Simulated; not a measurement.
# Magnetic order in a calculation of FeBO₃

FeBO₃, trigonal, space group R3̄c (No. 167). Collinear spins, PBE+U. Red arrows stand for moments up, blue ones for moments down; the arrows' direction in space is only a way to draw them. Other atoms are drawn small. Thin lines mark a cell that repeats in the calculation.

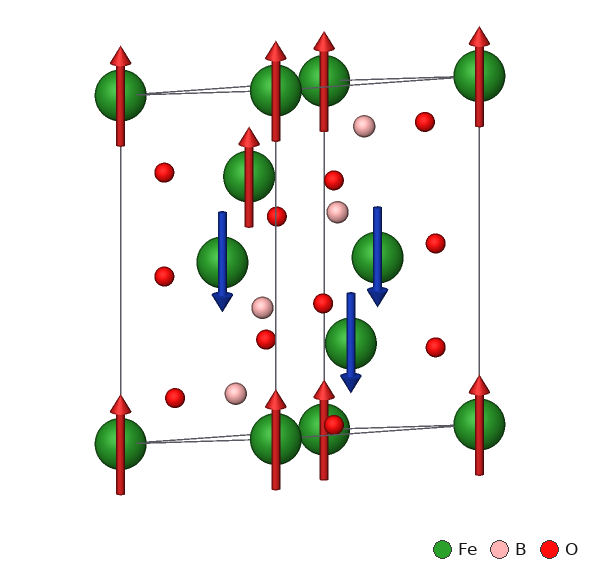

The Fe atoms carry 4.00 μB each, as the program attributes them to the atoms. Weaker moments, up to 0.13 μB on O, have no arrow. Counted once each, as many moments point up as down, so the order is antiferromagnetic; the picture shows some atoms more than once. Seen from any one Fe atom, of the 6 Fe at 3.60 Å, 3 are parallel and 3 antiparallel; of the 6 Fe at 4.63 Å, 2 are parallel and 4 antiparallel; of the 6 Fe at 5.52 Å, 4 are parallel and 2 antiparallel. Whether this order is the lowest in energy takes runs of other orders to tell.

Run time: 2.5 min on 4 threads of Arm Neoverse V1, shared host (SCF, PBE+U, spin-polarised, FeBO3, 20 atoms, k-mesh 6×6×3, cutoff 420 eV).
